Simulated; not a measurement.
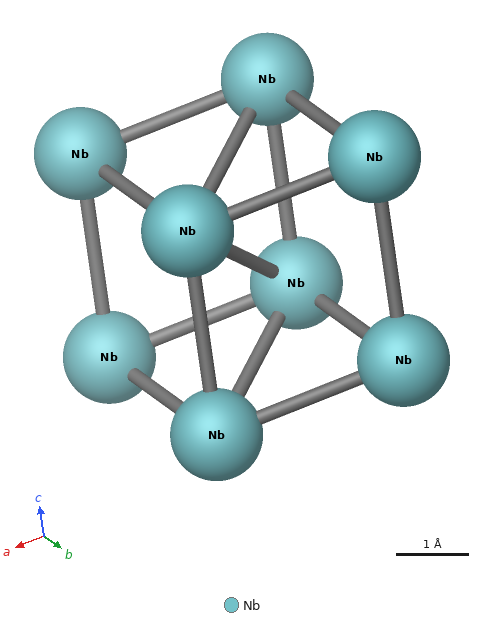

**Figure 1.** The structure as given in the input (ball-and-stick view of the reduced cell, seen at an oblique angle). Near neighbours in the crystal (not all of them lie inside the picture): Nb has 10 Nb at 2.83 to 2.94 Å.

# Single-point calculation, with input and output: Nb

The run: single-point calculation of Nb (1 atom in the cell). Method and program: DFT PBE, scalar-relativistic, plane waves, PAW, no spin polarisation.

The structure derives from an entry of the Crystallography Open Database. It belongs to a series of runs on one base structure; here: band edges of the strained film's bulk.

## Log
```
Engine: dft, aarch64-unknown-linux-gnu
Pseudopotentials: kind: paw
Pseudopotential: Nb, paw, valence charge 13, recommended cutoff 420 eV (normal), Nb.paw
Functional definition: PBE
  parameter kappa = 0.804
  parameter beta = 0.06672455060314922
  exchange = pbe_x(kappa = kappa, mu = beta*pi^2/3)
  correlation = pbe_c(beta = beta)
Crystal: 1 atoms, lattice volume = 18.063 Å³
Basis set: ecut = 420 eV, 353 PW (Γ), exchange–correlation on 40×40×48 points (8 copies of the dense FFT grid, shifted against one another)
Bands: 11, of which v1, the nominal top of the filled ones, is band 7 counted from 1 (6 counted from 0)
Symmetry: 4 space group operations
Space group: C2/m (ITA 12), of the structure as read, at distance tolerance 2.6e-5 Å
k-points: 554 of 2016
Non-local potential: Nb, projectors of the file, l = 0: 3, l = 1: 2, l = 2: 2, l = 3: 1
PAW form: soft (Blöchl's): semilocal exchange-correlation on the pseudo side does not see the compensation charge
PAW one-centre angular grid: Nb, 590 points (default); XC on 64 Gauss nodes
Initial density: superposition of atomic densities (neutral atoms: chi_scale 0, normalization atom), corrected by the library's trained network
Initial wavefunctions: pseudopotential atomic-orbital guess
Functional: x = pbe(κ = 0.804, μ = 0.2195149727645171), c = pbe(β = 0.06672455060314922)
SCF iter   1: F=—  HF=-4552.163930 eV  |F-HF|=—  |Δ(HF+E_count)|=         —  Δρ=3.62e-3  dr2=2.06e-3  ethr=1.77e-3  ⟨swp⟩=5.0  Hψ=35624  notcnv=0
preconditioner: auto → none  [metal: Δε(μ)=0.006 eV  Ē_g=7.527 eV  σ=0.100 eV  W_gap=0.03  n_scr=2 (ndim 8)  ℏωp=19.5 eV  f_vac=0.000  D(μ)=1.39/eV (n_scr^D=16)  sad-step TF]
SCF iter   2: F=—  HF=-4552.163539 eV  |F-HF|=—  |Δ(HF+E_count)|=   3.91e-4  Δρ=2.12e-3  dr2=7.18e-4  ethr=1.58e-5  ⟨swp⟩=1.8  Hψ=11506  notcnv=0
SCF iter   3: F=—  HF=-4552.163384 eV  |F-HF|=—  |Δ(HF+E_count)|=   1.54e-4  Δρ=2.88e-4  dr2=9.09e-6  ethr=5.53e-6  ⟨swp⟩=2.1  Hψ=8678  notcnv=0
SCF iter   4: F=—  HF=-4552.163381 eV  |F-HF|=—  |Δ(HF+E_count)|=   3.78e-6  Δρ=6.99e-5  dr2=6.50e-7  ethr=6.99e-8  ⟨swp⟩=2.0  Hψ=9484  notcnv=0
iter 5 did not close the SCF: its close was put off for the readings that it lacked (scf_convergence_deferred on its scf_iter line)
SCF iter   5: F=-4552.163380 eV  HF=-4552.163380 eV  |F-HF|=6.26e-9  |Δ(HF+E_count)|=   1.43e-7  Δρ=1.54e-5  dr2=1.03e-8  ethr=5.00e-9  ⟨swp⟩=2.4  Hψ=8042  notcnv=0
SCF iter   6: F=-4552.163380 eV  HF=-4552.163380 eV  |F-HF|=1.02e-10  |Δ(HF+E_count)|=   6.82e-9  Δρ=2.55e-6  dr2=4.27e-10  ethr=7.96e-11  ⟨swp⟩=2.1  Hψ=19961  notcnv=0
SCF 1 converged in 6 iterations: F = -4552.163380 eV  dr2 = 4.27e-10
  greatest PAW one-centre occupation: 0.998 electrons in one spin orbital (limit 2), on the Nb atom at site 0 (counted from 0), in its partial waves of l = 0
SCF converged after 6 iterations
Free energy (F): -4552.163380 eV
Harris-Foulkes:  -4552.163380 eV  (|F-HF|=1.02e-10)
Internal energy: -4552.156315 eV  (E = F + TS)
E sigma→0 (E₀):  -4552.159848 eV
Entropy (-TS):   -0.007066 eV (-7.066 meV/atom)
Fermi energy:    17.909274 eV
--- Per-component energies (eV) ---
  E_band       = -68.288918
  E_kinetic    = 395.503252
  E_local      = -699.332152  (includes V_loc(G=0)·N_el)
  E_nonlocal   = 119.956648
  E_hartree    = 218.331980
  E_xc         = -175.823176
  E_vxc        = -213.328016  (∫ρ·V_xc dr)
  E_paw        = -3073.459241  (= ΣΔE_a)
  E_vpaw       = -107.752289  (= ΣTr[D̂ρ^β])
  E_aug_tail   = 0.000007  (compensation charges beyond the density's cutoff)
  E_ewald      = -1337.333633
  E_smearing   = -0.007066  (= −TS)
  E_closure    = 0.000000  (closes the sum)
  Σ components = -4552.163380   (vs F -4552.163380, Δ=0.00e0)
--- Forces (eV/Å), atoms counted from 1 ---
  atom   1  Nb     0.00000000     0.00000000     0.00000000
  max |Σ_I F_I| component: 1.23e-32 eV/Å
--- Stress (GPa, compression-positive) ---
        0.040016      -9.100357      -0.773111
       -9.100357      10.548202      -0.446356
       -0.773111      -0.446356      -0.140596
  P = ⅓ Tr σ = 3.4825 GPa (34.825 kbar)
--- Band table (eV; the first three rows and the last of 554) ---
  k-point 0: bands = ["-36.6455", "-12.0972", "-11.8792", "-11.8571", "11.8354", "16.8299", "18.6873", "19.3762", "19.4422", "22.0755", "30.7448"]
  k-point 1: bands = ["-36.6330", "-12.0918", "-11.9603", "-11.8758", "12.0307", "16.9104", "18.8761", "19.1696", "19.3490", "21.9478", "30.9865"]
  k-point 2: bands = ["-36.5981", "-12.1839", "-12.0769", "-11.9277", "12.5678", "17.1206", "18.7219", "19.0996", "19.4296", "21.6291", "31.5037"]
  k-point 553: bands = ["-36.4756", "-13.2555", "-12.0825", "-11.8321", "14.1240", "17.5523", "18.8342", "19.4283", "21.3235", "23.5704", "28.2294"]
```

This output came from the following input.

## Input file
```yaml
crystal:
  lattice:
    - [2.9078162094, -0.0186996332, 0.4348105475]
    - [-1.4701024621, 2.5462921567, 0.0]
    - [1.8149719466, 1.0478745419, 2.8118149945]
  atoms:
    - { symbol: Nb, position: [0.0, 0.0, 0.0] }
basis:
  ecutwfc: 420
kpoints:
  mp_grid: { grid: [12, 12, 14] }
hamiltonian:
  xc: pbe
scf:
  occupations: { method: gaussian, width: 0.1 }
output:
  forces: true
  stress: true
  eigenvalues: true
```

Run as:
```bash
dft run input.yaml --threads 1 --pin off --max-ram 2560MiB --backend cpu --events-out ev --progress --plain --runs-dir out
```

## Summary

- outcome: converged
- space group (tolerance 0.01 Å): Fmmm (69)
- electrons treated: 13
- free energy: −4552.1634 eV
- Fermi energy: 17.909 eV
- gap on the k-point mesh: none (metallic)
- pressure: 3.48 GPa
- largest force (length of the vector): under 0.001 eV/Å
- hardware: 1 thread of Arm Neoverse V2, 24 GiB of memory available, shared host
- wall time: 5.1 s
- peak memory: 0.37 GiB
